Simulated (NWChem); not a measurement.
**ClF (chlorine monofluoride): PBE0/cc-pVTZ**

Aim: the energy change on altering one bond length of ClF (chlorine monofluoride) at PBE0/cc-pVTZ, from 2 runs. 

The calculation is run with NWChem 7.3.0.

4 further runs of the same task are left out: 2 that didn't finish, 2 set aside as unsound or not needed.

**Experimental background.**

From NIST CCCBDB, for the gas: dipole moment 0.88 D.

The runs below are set against these values where they give the same quantity.

## (1) The structure to begin with

ClF has 2 atoms, charge 0, and is taken as a singlet. SMILES: `FCl`. The shape is that of a PBE0-D4/def2-TZVP optimisation.

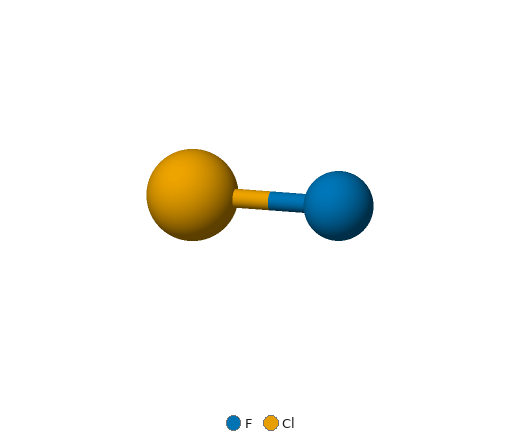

The structure, seen from a chosen angle (fluorine blue, chlorine amber).

## (2) Energy and gradient at PBE0/cc-pVTZ

Input file nw.xyz:

```xyz
2

F      0.000000     0.000000     0.031290
Cl     0.000000     0.000000     1.650960
```

Input file nw.nw:

```
start nw
memory stack 880 mb heap 220 mb global 1100 mb
geometry units angstrom noautosym nocenter noautoz
   load nw.xyz
end
basis spherical bse
   F library cc-pVTZ
   Cl library cc-pVTZ
end
dft
   xc pbe0
   grid xfine
   convergence energy 1e-08
   iterations 100
   mulliken
   print medium
end
task dft gradient
```

The run is started by

```console
$ nwchem nw.nw > nw.out
```

Log:

```text
[...]
          Wavefunction type:  closed shell.
          No. of atoms     :     2
          No. of electrons :    26
[...]
          Charge           :     0
          Spin multiplicity:     1
[...]
          AO basis - number of functions:    64
[...]
              XC Information
              --------------
                         PBE0 Method XC Functional
                     Hartree-Fock (Exact) Exchange  0.250
          PerdewBurkeErnzerhof Exchange Functional  0.750
            Perdew 1991 LDA Correlation Functional  1.000 local
           PerdewBurkeErnz. Correlation Functional  1.000 non-local
[...]
 d= 0,ls=0.0,diis     1   -559.7368496630 -6.10D+02  6.33D-03  4.65D-01     2.7
[...]
 d= 0,ls=0.0,diis     8   -559.7685306389  3.08D-09  1.71D-06  8.05D-08    12.9
         Total DFT energy =     -559.768530638905
      One electron energy =     -873.583007808993
           Coulomb energy =      302.229634721878
    Exchange-Corr. energy =      -38.403191593882
 Nuclear repulsion energy =       49.988034042091
[...]
      Total Density - Mulliken Population Analysis
     ---------------------------------------------
    Atom       Charge   Shell Charges
 -----------   ------   -------------------------------------------------------
    1 F    9     9.19   1.94  0.28  1.07  0.65  1.55  2.35  1.34  0.00  0.02  0.00
    2 Cl  17    16.81   2.00  1.84  0.24  1.24  0.65  5.80  1.10  2.70  1.12  0.03  0.08  0.02
[...]
  wavefunction    = closed shell
                         DFT ENERGY GRADIENTS
    atom               coordinates                        gradient
                 x          y          z           x          y          z
   1 F       0.000000   0.000000   0.059130   -0.000000  -0.000000   0.003894
   2 Cl      0.000000   0.000000   3.119862    0.000000   0.000000  -0.003894
[...]
```

Run time: 20 s. Hardware: 1 thread of Intel Xeon Platinum 8375C at 2.90GHz (Ice Lake), shared host; peak memory 0.12 GiB.

## (3) The distorted shape: a single-point energy at PBE0/cc-pVTZ

Input file work.nw:

```
start work
memory total 2200 mb
charge 0

geometry units angstroms noautosym nocenter noautoz
  F     0.000000    0.000000   -0.454640
  Cl    0.000000    0.000000    1.650960
end

basis spherical bse
  * library cc-pVTZ
end

dft
  xc pbe0
  grid xfine
  convergence energy 1e-08
  iterations 100
  mulliken
end

task dft
```

The run is started by

```console
$ nwchem work.nw > work.out
```

Log:

```text
[...]
          Wavefunction type:  closed shell.
          No. of atoms     :     2
          No. of electrons :    26
[...]
          Charge           :     0
          Spin multiplicity:     1
[...]
          AO basis - number of functions:    64
[...]
              XC Information
              --------------
                         PBE0 Method XC Functional
                     Hartree-Fock (Exact) Exchange  0.250
          PerdewBurkeErnzerhof Exchange Functional  0.750
            Perdew 1991 LDA Correlation Functional  1.000 local
           PerdewBurkeErnz. Correlation Functional  1.000 non-local
[...]
 d= 0,ls=0.0,diis     1   -559.6345288496 -5.98D+02  1.66D-02  6.20D-01     2.3
[...]
 d= 0,ls=0.0,diis    11   -559.7079087257 -8.89D-11  3.30D-08  1.91D-11    16.8
         Total DFT energy =     -559.707908725706
      One electron energy =     -850.606633907283
           Coulomb energy =      290.694148055655
    Exchange-Corr. energy =      -38.247227156446
 Nuclear repulsion energy =       38.451804282368
[...]
      Total Density - Mulliken Population Analysis
     ---------------------------------------------
    Atom       Charge   Shell Charges
 -----------   ------   -------------------------------------------------------
    1 F    9     9.21   1.94  0.29  1.08  0.68  1.52  2.24  1.45  0.00  0.00  0.00
    2 Cl  17    16.79   2.00  1.84  0.24  1.26  0.65  5.81  1.08  2.67  1.22  0.00  0.02  0.00
[...]
```

Run time: 17 s. Hardware: 1 thread of Intel Xeon Platinum 8375C at 2.90GHz (Ice Lake), shared host; peak memory 0.11 GiB.

## (4) Results

At PBE0/cc-pVTZ:

```
                                                          quantity          value
                                         first shape: total energy  -559.76853 Eh
                                        first shape: dipole moment         0.88 D
                                          first shape: HOMO energy       -9.35 eV
                                          first shape: LUMO energy       -2.83 eV
                                        first shape: HOMO–LUMO gap        6.52 eV
                             first shape: largest force on an atom     0.200 eV/Å
                                     distorted shape: total energy  -559.70791 Eh
                                    distorted shape: dipole moment         1.76 D
                                      distorted shape: HOMO energy      -10.44 eV
                                      distorted shape: LUMO energy       -6.74 eV
                                    distorted shape: HOMO–LUMO gap        3.70 eV
energy change with the F1–Cl2 bond stretched from 1.620 to 2.106 Å       1.650 eV
```

With the F1–Cl2 bond stretched from 1.620 to 2.106 Å the energy rises by 1.65 eV (159 kJ/mol). The measured dipole moment is 0.88 D (NIST CCCBDB); the computed value is within 0.01 D.
